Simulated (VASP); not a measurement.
# Al2O3: NMR shieldings

What are the shielding tensors of Al2O3? The cell has space group Pnnm, a computed entry that need not be the common form of this compound. The start is a computed cell from the Materials Project.

Calculated with VASP 6.6.1; r2SCAN; plane waves and PAW (Al, O), in the first sound run; inputs show where later runs differ.

### Step 1. The starting structure

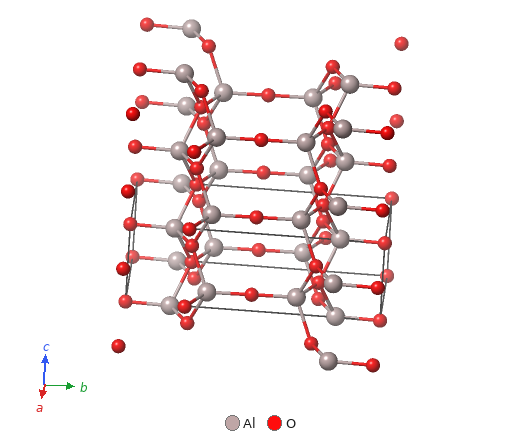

The cell as given, slightly off an axis (aluminium light grey, oxygen red). 2×1×3 cells are drawn. Bonds to atoms that aren't drawn are left out. Some periodic images of atoms are drawn too.

As a file:

```cif
data_structure
_symmetry_space_group_name_H-M 'P 1'
_symmetry_Int_Tables_number 1
_cell_length_a 4.6138
_cell_length_b 9.5633
_cell_length_c 3.1199
_cell_angle_alpha 90.000
_cell_angle_beta 90.000
_cell_angle_gamma 90.000
_cell_volume 137.66
loop_
_atom_site_label
_atom_site_type_symbol
_atom_site_fract_x
_atom_site_fract_y
_atom_site_fract_z
_atom_site_occupancy
Al1 Al 0.98298 0.82457 0.00000 1
Al2 Al 0.01702 0.17543 0.00000 1
Al3 Al 0.48297 0.67543 0.50000 1
Al4 Al 0.51702 0.32457 0.50000 1
O5 O 0.50000 0.50000 0.50000 1
O6 O 0.12363 0.75305 0.50000 1
O7 O 0.37637 0.25305 0.00000 1
O8 O 0.62364 0.74695 0.00000 1
O9 O 0.00000 0.00000 0.00000 1
O10 O 0.87636 0.24695 0.50000 1
```

### Step 2. Relaxation

The atoms are relaxed first inside the given cell, which is kept (ISIF = 2), since local probes depend on the positions.

Input file INCAR:

```
SYSTEM = Al2O3
PREC = Accurate
ENCUT = 520
EDIFF = 1E-06
NELM = 100
ISMEAR = 0
SIGMA = 0.05
LREAL = .FALSE.
ALGO = Normal
METAGGA = R2SCAN
LASPH = .TRUE.
NBANDS = 34
LWAVE = .FALSE.
LCHARG = .FALSE.
KPAR = 4
IBRION = 2
NSW = 60
ISIF = 2
EDIFFG = -0.01
```

Input file POSCAR:

```
Al2O3
1.0
    4.6137770000      0.0000000000      0.0000000000
    0.0000000000      9.5632790000      0.0000000000
    0.0000000000      0.0000000000      3.1198620000
Al O
4 6
Direct
    0.9829750000      0.8245730000      0.0000000000
    0.0170250000      0.1754270000      0.0000000000
    0.4829750000      0.6754270000      0.5000000000
    0.5170250000      0.3245730000      0.5000000000
    0.5000000000      0.5000000000      0.5000000000
    0.1236350000      0.7530500000      0.5000000000
    0.3763650000      0.2530500000      0.0000000000
    0.6236350000      0.7469500000      0.0000000000
    0.0000000000      0.0000000000      0.0000000000
    0.8763650000      0.2469500000      0.5000000000
```

Input file KPOINTS:

```
Automatic mesh
0
Gamma
5 2 7
0 0 0
```

The projector-augmented-wave data sets are Al and O (PBE family, release 64).

The run is started by

```bash
$ mpirun -np 4 vasp_std
```

The log of the run:

```text
[banner, memory and clock lines left out]
running    4 mpi-ranks, on    1 nodes
 distrk:  each k-point on    1 cores,    4 groups
 distr:  one band on    1 cores,    1 groups

 POSCAR found type information on POSCAR AlO
 POSCAR found :  2 types and      10 ions
|                                                                             |
|               ----> ADVICE to this user running VASP <----                  |
|                                                                             |
|     You enforced a specific xc type in the INCAR file but a different       |
|     [... a line on the potential file left out ...]
|     I HOPE YOU KNOW WHAT YOU ARE DOING!                                     |
|                                                                             |

 LDA part: xc-table for (None), standard interpolation
 POSCAR, INCAR and KPOINTS ok, starting setup
 FFT: planning ... GRIDC
 FFT: planning ... GRID_SOFT
 FFT: planning ... GRID
 WAVECAR not read
 entering main loop
       N       E                     dE             d eps       ncg     rms          rms(c)
DAV:   1     0.233290696483E+03    0.23329E+03   -0.23629E+04  1632   0.129E+03
DAV:   2    -0.988140997481E+02   -0.33210E+03   -0.31784E+03  2156   0.284E+02
DAV:   3    -0.120408557880E+03   -0.21594E+02   -0.21472E+02  2056   0.780E+01
DAV:   4    -0.120654543843E+03   -0.24599E+00   -0.24576E+00  2000   0.930E+00
DAV:   5    -0.120658415595E+03   -0.38718E-02   -0.38708E-02  1990   0.117E+00    0.201E+01
DAV:   6    -0.938576764529E+02    0.26801E+02   -0.28234E+01  1886   0.271E+01    0.814E+00
DAV:   7    -0.945012860158E+02   -0.64361E+00   -0.25038E+00  1896   0.783E+00    0.472E+00
DAV:   8    -0.946578040397E+02   -0.15652E+00   -0.39450E-01  1808   0.427E+00    0.111E+00
DAV:   9    -0.946450687134E+02    0.12735E-01   -0.11856E-01  2022   0.189E+00    0.258E-01
DAV:  10    -0.946503123324E+02   -0.52436E-02   -0.13022E-02  1768   0.607E-01    0.221E-01
DAV:  11    -0.946516323115E+02   -0.13200E-02   -0.38666E-03  1720   0.391E-01    0.573E-02
DAV:  12    -0.946517729798E+02   -0.14067E-03   -0.29485E-04  1918   0.108E-01    0.244E-02
DAV:  13    -0.946517910717E+02   -0.18092E-04   -0.15507E-04  1812   0.648E-02    0.143E-02
DAV:  14    -0.946517895064E+02    0.15653E-05   -0.23298E-05  1958   0.358E-02    0.269E-03
DAV:  15    -0.946517895792E+02   -0.72856E-07   -0.18846E-06  1554   0.925E-03
   1 F= -.94651790E+02 E0= -.94651790E+02  d E =-.946518E+02
 curvature:   0.00 expect dE= 0.000E+00 dE for cont linesearch  0.000E+00
 trial: gam= 0.00000 g(F)=  0.116E-01 g(S)=  0.000E+00 ort = 0.000E+00 (trialstep = 0.100E+01)
 search vector abs. value=  0.116E-01
 bond charge predicted
       N       E                     dE             d eps       ncg     rms          rms(c)
DAV:   1    -0.946551444329E+02   -0.33549E-02   -0.25522E+00  1632   0.928E+00    0.274E-01
DAV:   2    -0.946569999688E+02   -0.18555E-02   -0.57130E-02  1890   0.128E+00    0.155E-01
DAV:   3    -0.946565581431E+02    0.44183E-03   -0.47323E-04  1900   0.158E-01    0.943E-02
DAV:   4    -0.946563480360E+02    0.21011E-03   -0.69411E-04  1936   0.184E-01    0.157E-02
DAV:   5    -0.946563786282E+02   -0.30592E-04   -0.18935E-04  1824   0.703E-02    0.175E-02
DAV:   6    -0.946563805114E+02   -0.18833E-05   -0.16715E-06  1444   0.833E-03    0.100E-02
DAV:   7    -0.946563800694E+02    0.44204E-06   -0.25613E-06  1534   0.126E-02
   2 F= -.94656380E+02 E0= -.94656380E+02  d E =-.459049E-02
[... from here on, the cycles between the ionic steps are left out ...]
   3 F= -.94656622E+02 E0= -.94656622E+02  d E =-.483282E-02
   4 F= -.94658937E+02 E0= -.94658937E+02  d E =-.231480E-02
   5 F= -.94661398E+02 E0= -.94661398E+02  d E =-.477593E-02
   6 F= -.94661980E+02 E0= -.94661980E+02  d E =-.581403E-03
   7 F= -.94663656E+02 E0= -.94663656E+02  d E =-.225798E-02
   8 F= -.94666713E+02 E0= -.94666713E+02  d E =-.531437E-02
   9 F= -.94671685E+02 E0= -.94671685E+02  d E =-.102869E-01
  10 F= -.94677238E+02 E0= -.94677238E+02  d E =-.158399E-01
  11 F= -.94677865E+02 E0= -.94677865E+02  d E =-.164664E-01
  12 F= -.94682213E+02 E0= -.94682213E+02  d E =-.434816E-02
  13 F= -.94688207E+02 E0= -.94688207E+02  d E =-.103422E-01
  14 F= -.94691028E+02 E0= -.94691028E+02  d E =-.282075E-02
  15 F= -.94697755E+02 E0= -.94697755E+02  d E =-.954758E-02
  16 F= -.94703630E+02 E0= -.94703630E+02  d E =-.154230E-01
  17 F= -.94703643E+02 E0= -.94703643E+02  d E =-.154361E-01
  18 F= -.94703660E+02 E0= -.94703660E+02  d E =-.154532E-01
  19 F= -.94704243E+02 E0= -.94704243E+02  d E =-.582648E-03
  20 F= -.94705347E+02 E0= -.94705347E+02  d E =-.168708E-02
  21 F= -.94704627E+02 E0= -.94704627E+02  d E =-.966739E-03
  22 F= -.94705537E+02 E0= -.94705537E+02  d E =-.187673E-02
  23 F= -.94705937E+02 E0= -.94705937E+02  d E =-.400098E-03
  24 F= -.94707015E+02 E0= -.94707015E+02  d E =-.147773E-02
  25 F= -.94709063E+02 E0= -.94709063E+02  d E =-.352618E-02
  26 F= -.94712721E+02 E0= -.94712721E+02  d E =-.718393E-02
  27 F= -.94718192E+02 E0= -.94718192E+02  d E =-.126553E-01
  28 F= -.94722774E+02 E0= -.94722774E+02  d E =-.172371E-01
  29 F= -.94725666E+02 E0= -.94725666E+02  d E =-.289173E-02
  30 F= -.94726971E+02 E0= -.94726971E+02  d E =-.419653E-02
  31 F= -.94727012E+02 E0= -.94727012E+02  d E =-.423782E-02
  32 F= -.94728470E+02 E0= -.94728470E+02  d E =-.145817E-02
  33 F= -.94732130E+02 E0= -.94732130E+02  d E =-.511784E-02
  34 F= -.94736025E+02 E0= -.94736025E+02  d E =-.901280E-02
  35 F= -.94736266E+02 E0= -.94736266E+02  d E =-.925407E-02
  36 F= -.94736904E+02 E0= -.94736904E+02  d E =-.637950E-03
  37 F= -.94737402E+02 E0= -.94737402E+02  d E =-.113566E-02
  38 F= -.94737397E+02 E0= -.94737397E+02  d E =-.113064E-02
  39 F= -.94737401E+02 E0= -.94737401E+02  d E =-.113451E-02
  40 F= -.94738124E+02 E0= -.94738124E+02  d E =-.723001E-03
  41 F= -.94738810E+02 E0= -.94738810E+02  d E =-.140929E-02
  42 F= -.94738819E+02 E0= -.94738819E+02  d E =-.141853E-02
  43 F= -.94738879E+02 E0= -.94738879E+02  d E =-.595505E-04
  44 F= -.94738989E+02 E0= -.94738989E+02  d E =-.169785E-03
  45 F= -.94738988E+02 E0= -.94738988E+02  d E =-.169184E-03
  46 F= -.94738989E+02 E0= -.94738989E+02  d E =-.169507E-03
  47 F= -.94739082E+02 E0= -.94739082E+02  d E =-.929668E-04
  48 F= -.94739169E+02 E0= -.94739169E+02  d E =-.180019E-03
 curvature:  -1.30 expect dE=-0.111E-03 dE for cont linesearch -0.187E-06
 trial: gam= 0.65265 g(F)=  0.857E-04 g(S)=  0.000E+00 ort = 0.427E-05 (trialstep = 0.106E+01)
 search vector abs. value=  0.145E-03
 bond charge predicted
       N       E                     dE             d eps       ncg     rms          rms(c)
DAV:   1    -0.947392354265E+02   -0.66050E-04   -0.34702E-02  1632   0.109E+00    0.298E-02
DAV:   2    -0.947392371219E+02   -0.16953E-05   -0.64322E-04  1962   0.139E-01    0.150E-02
DAV:   3    -0.947392317401E+02    0.53818E-05   -0.60987E-06  1940   0.172E-02    0.918E-03
DAV:   4    -0.947392293515E+02    0.23886E-05   -0.90116E-06  1966   0.202E-02    0.204E-03
DAV:   5    -0.947392295909E+02   -0.23943E-06   -0.19541E-06  1228   0.743E-03
  49 F= -.94739230E+02 E0= -.94739230E+02  d E =-.610234E-04
 trial-energy change:   -0.000061  1 .order   -0.000061   -0.000094   -0.000027
 step:   1.5014(harm=  1.5014)  dis= 0.00154  next Energy=   -94.739235 (dE=-0.664E-04)
 reached required accuracy - stopping structural energy minimisation
```

Elapsed: 23 min, on 4 MPI ranks of Intel Xeon 6975P-C (Granite Rapids), shared host; peak memory 1.1 GiB; 75 min of CPU time.

Lines that name or quote the potential files are left out of all logs, and their timing lines are given in words.

Parts of OUTCAR (step 2):

```text
ion  position               nearest neighbor table
   1  0.983  0.825  0.000-   9 1.68   8 1.82   6 1.82   6 1.82   3 3.13   3 3.13   3 3.13   3 3.13
                             2 3.36
   2  0.017  0.175  0.000-   9 1.68   7 1.82  10 1.82  10 1.82   4 3.13   4 3.13   4 3.13   4 3.13
                             1 3.36
   3  0.483  0.675  0.500-   5 1.68   6 1.82   8 1.82   8 1.82   1 3.13   1 3.13   1 3.13   1 3.13
                             4 3.36
   4  0.517  0.325  0.500-   5 1.68  10 1.82   7 1.82   7 1.82   2 3.13   2 3.13   2 3.13   2 3.13
                             3 3.36
   5  0.500  0.500  0.500-   3 1.68   4 1.68
   6  0.124  0.753  0.500-   3 1.82   1 1.82   1 1.82
   7  0.376  0.253  0.000-   2 1.82   4 1.82   4 1.82
   8  0.624  0.747  0.000-   1 1.82   3 1.82   3 1.82
   9  0.000  0.000  0.000-   1 1.68   2 1.68
  10  0.876  0.247  0.500-   4 1.82   2 1.82   2 1.82

  LATTYP: Found a simple orthorhombic cell.
 ALAT       =     3.1198620000
 B/A-ratio  =     1.4788400897
 C/A-ratio  =     3.0652891057

 Subroutine GETGRP returns: Found  8 space group operations
 (whereof  4 operations were pure point group operations)

The static configuration has the point symmetry C_2h.
 The point group associated with its full space group is D_2h.

 Found     24 irreducible k-points:

   k-points           NKPTS =     24   k-points in BZ     NKDIM =     24   number of bands    NBANDS=     34

   dimension x,y,z NGX =    36 NGY =   72 NGZ =   24
   dimension x,y,z NGXF=    72 NGYF=  144 NGZF=   48

   ENCUT  =  520.0 eV  38.22 Ry    6.18 a.u.   8.58 17.78  5.80*2*pi/ulx,y,z

   NELECT =      48.0000    total number of electrons

 k-points in reciprocal lattice and weights: Automatic mesh
   0.00000000  0.00000000  0.00000000       0.014
   0.20000000  0.00000000  0.00000000       0.029
   0.40000000  0.00000000  0.00000000       0.029
   0.00000000  0.50000000  0.00000000       0.014
   0.20000000  0.50000000  0.00000000       0.029
   0.40000000  0.50000000  0.00000000       0.029
   0.00000000  0.00000000  0.14285714       0.029
   0.20000000  0.00000000  0.14285714       0.057
   0.40000000  0.00000000  0.14285714       0.057
[...]
0.20000000  0.50000000  0.42857143       0.057
   0.40000000  0.50000000  0.42857143       0.057

 average (electrostatic) potential at core
       1 -79.3031       2 -79.3031       3 -79.3031       4 -79.3031       5 -74.5071
       6 -76.3879       7 -76.3879       8 -76.3879       9 -74.5071      10 -76.3879

 E-fermi :   1.6854

 k-point     1 :       0.0000    0.0000    0.0000
  band No.  band energies     occupation
    ...
     20      -0.0501      2.00000
     21       0.3677      2.00000
     22       1.0980      2.00000
     23       1.4033      2.00000
     24       1.4741      2.00000
     25       5.5433      0.00000
     26       7.1884      0.00000
     27       8.3407      0.00000
     28       8.6465      0.00000
     29       8.9202      0.00000
    ...

 k-point     2 :       0.2000    0.0000    0.0000
  band No.  band energies     occupation
    ...
     20      -0.3494      2.00000
     21       0.3825      2.00000
     22       0.9832      2.00000
     23       1.4136      2.00000
     24       1.4704      2.00000
     25       6.1277      0.00000
     26       7.6207      0.00000
     27       8.5129      0.00000
     28       8.8688      0.00000
     29       9.0022      0.00000
    ...

 k-point     3 :       0.4000    0.0000    0.0000
  band No.  band energies     occupation
    ...
     20      -0.8125      2.00000
     21       0.4856      2.00000
     22       0.7214      2.00000
     23       1.4365      2.00000
     24       1.4579      2.00000
     25       7.4175      0.00000
     26       8.4179      0.00000
     27       8.5866      0.00000
     28       8.7437      0.00000
     29       9.5495      0.00000
    ...

  Total       -0.5530245      0.8781280     -7.4524621      0.0000000      0.0000000      0.0000000
  in kB       -6.4365944     10.2204406    -86.7384280      0.0000000      0.0000000      0.0000000
  external PRESSURE =     -27.6515273 kB  Pullay stress =       0.0000000 kB

  energy-cutoff  :      520.00
  volume of cell :      137.66
      direct lattice vectors                 reciprocal lattice vectors
     4.613777000  0.000000000  0.000000000     0.216742162  0.000000000  0.000000000
     0.000000000  9.563279000  0.000000000     0.000000000  0.104566645  0.000000000
     0.000000000  0.000000000  3.119862000     0.000000000  0.000000000  0.320526998

 POSITION                                       TOTAL-FORCE (eV/Angst)
 -----------------------------------------------------------------------------------
      0.21804      7.90538      0.00000         0.006312     -0.006911      0.000000
      4.39574      1.65790      0.00000        -0.006312      0.006911      0.000000
      2.52493      6.43954      1.55993         0.006312      0.006911      0.000000
      2.08885      3.12374      1.55993        -0.006312     -0.006911      0.000000
      2.30689      4.78164      1.55993         0.000000      0.000000      0.000000
      0.97069      7.34745      1.55993         0.007414      0.004228      0.000000
      1.33620      2.56581      0.00000        -0.007414      0.004228     -0.000000
      3.27758      6.99747      0.00000         0.007414     -0.004228      0.000000
      0.00000      0.00000      0.00000         0.000000      0.000000      0.000000
      3.64309      2.21583      1.55993        -0.007414     -0.004228     -0.000000
 -----------------------------------------------------------------------------------
    total drift:                                0.000000     -0.000000     -0.000000

  FREE ENERGIE OF THE ION-ELECTRON SYSTEM (eV)
  ---------------------------------------------------
  free  energy   TOTEN  =       -94.7392295909 eV

  energy  without entropy=      -94.7392295909  energy(sigma->0) =      -94.73922959

 reached required accuracy - stopping structural energy minimisation

[... 3 further parts left out ...]
```

CONTCAR:

```
Al2O3
   1.00000000000000
     4.6137769999999998    0.0000000000000000    0.0000000000000000
     0.0000000000000000    9.5632789999999996    0.0000000000000000
     0.0000000000000000    0.0000000000000000    3.1198619999999999
  Al              O
     4     6
Direct
     0.0472582103955323    0.8266388528002881    0.0000000000000000
     0.9527417896044679    0.1733611471997119    0.0000000000000000
     0.5472582103955322    0.6733611471997119    0.5000000000000000
     0.4527417896044678    0.3266388528002881    0.5000000000000000
     0.5000000000000000    0.5000000000000000    0.5000000000000000
     0.2103891545774464    0.7682982375184179    0.5000000000000000
     0.2896108454225537    0.2682982375184176    0.0000000000000000
     0.7103891545774460    0.7317017624815821    0.0000000000000000
     0.0000000000000000    0.0000000000000000    0.0000000000000000
     0.7896108454225541    0.2317017624815824    0.5000000000000000
```

The PAW data sets were made with PBE, which is usual practice but a small mismatch for other functionals. The run keeps the 8 symmetry operations of its start, so it cannot find a distortion of lower symmetry.

The steps of the relaxation (22 of 49):

| step | energy less that of the first step (eV) | largest force (eV/Å) |
| --- | --- | --- |
| 1 | 0.0000 | 0.2133 |
| 3 | -0.0048 | 0.0870 |
| 6 | -0.0102 | 0.2726 |
| 8 | -0.0149 | 0.2546 |
| 10 | -0.0254 | 0.1895 |
| 12 | -0.0304 | 0.1437 |
| 15 | -0.0460 | 0.1744 |
| 17 | -0.0519 | 0.0878 |
| 19 | -0.0525 | 0.0800 |
| 22 | -0.0537 | 0.1332 |
| 24 | -0.0552 | 0.1249 |
| 26 | -0.0609 | 0.1002 |
| 28 | -0.0710 | 0.2286 |
| 31 | -0.0752 | 0.0982 |
| 33 | -0.0803 | 0.0806 |
| 35 | -0.0845 | 0.0876 |
| 38 | -0.0856 | 0.0552 |
| 40 | -0.0863 | 0.0443 |
| 42 | -0.0870 | 0.0598 |
| 44 | -0.0872 | 0.0210 |
| 47 | -0.0873 | 0.0134 |
| 49 | -0.0874 | 0.0094 |

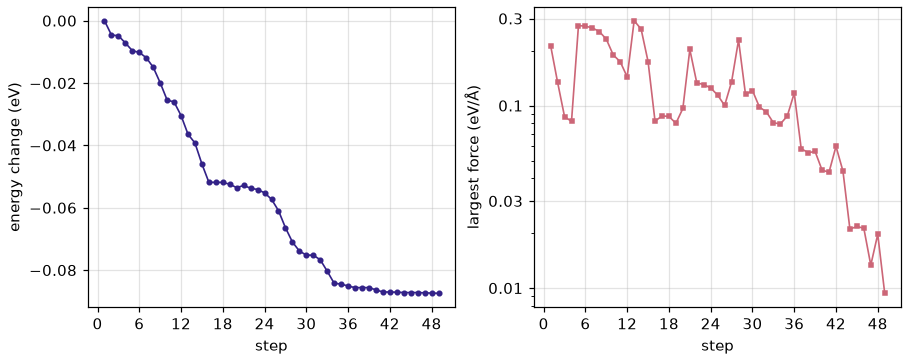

Energy and largest force along the relaxation.

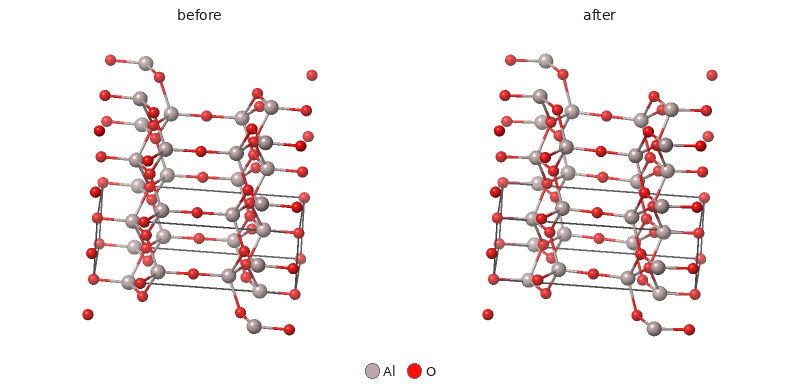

Before and after, at one scale. Bonds to atoms that aren't drawn are left out.

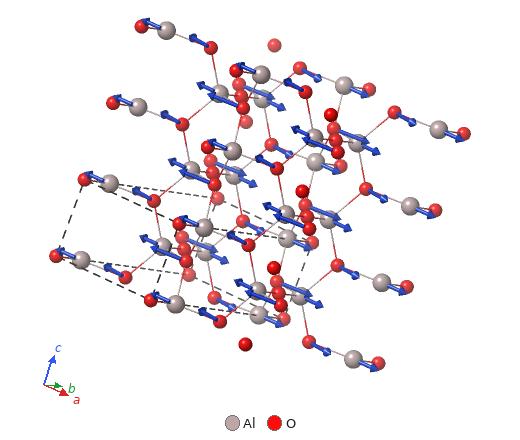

Displacements in the relaxation, exaggerated; the longest in the cell stands for 0.43 Å. Bonds to atoms that aren't drawn are left out. 2×1×3 cells are drawn. Some periodic images of atoms are drawn too.

The atoms that moved most (Å):

| atom | dx | dy | dz | length |
| --- | --- | --- | --- | --- |
| O7 | -0.400 | 0.146 | 0.000 | 0.426 |
| O6 | 0.400 | 0.146 | 0.000 | 0.426 |
| O8 | 0.400 | -0.146 | 0.000 | 0.426 |
| O10 | -0.400 | -0.146 | 0.000 | 0.426 |
| Al1 | 0.297 | 0.020 | 0.000 | 0.297 |
| Al3 | 0.297 | -0.020 | 0.000 | 0.297 |
| Al4 | -0.297 | 0.020 | 0.000 | 0.297 |
| Al2 | -0.297 | -0.020 | 0.000 | 0.297 |

Final coordinates:

```cif
data_structure
_symmetry_space_group_name_H-M 'P 1'
_symmetry_Int_Tables_number 1
_cell_length_a 4.6138
_cell_length_b 9.5633
_cell_length_c 3.1199
_cell_angle_alpha 90.000
_cell_angle_beta 90.000
_cell_angle_gamma 90.000
_cell_volume 137.66
loop_
_atom_site_label
_atom_site_type_symbol
_atom_site_fract_x
_atom_site_fract_y
_atom_site_fract_z
_atom_site_occupancy
Al1 Al 0.04726 0.82664 0.00000 1
Al2 Al 0.95274 0.17336 0.00000 1
Al3 Al 0.54726 0.67336 0.50000 1
Al4 Al 0.45274 0.32664 0.50000 1
O5 O 0.50000 0.50000 0.50000 1
O6 O 0.21039 0.76830 0.50000 1
O7 O 0.28961 0.26830 0.00000 1
O8 O 0.71039 0.73170 0.00000 1
O9 O 0.00000 0.00000 0.00000 1
O10 O 0.78961 0.23170 0.50000 1
```

This step gave:

- free energy (TOTEN): -94.7392 eV
- Fermi energy: 1.685 eV
- pressure: -2.765 GPa

At r2SCAN, with these data sets, the largest force is down to 0.0094 eV/Å.

(Part 1 of 8 ends here.)

[Lines on the potential files, build, host, timing and source positions are cut from VASP's logs without a mark.]

[Logs are printed without paths, hosts, clocks, repeated set-up lines and the standing remarks that a program may print on its own settings, such as how far it seeks lower states.]

[Hosts, paths, dates, database ids (printed as entryN), source tags and the programs' standing remarks are cut or masked in the printed files.]
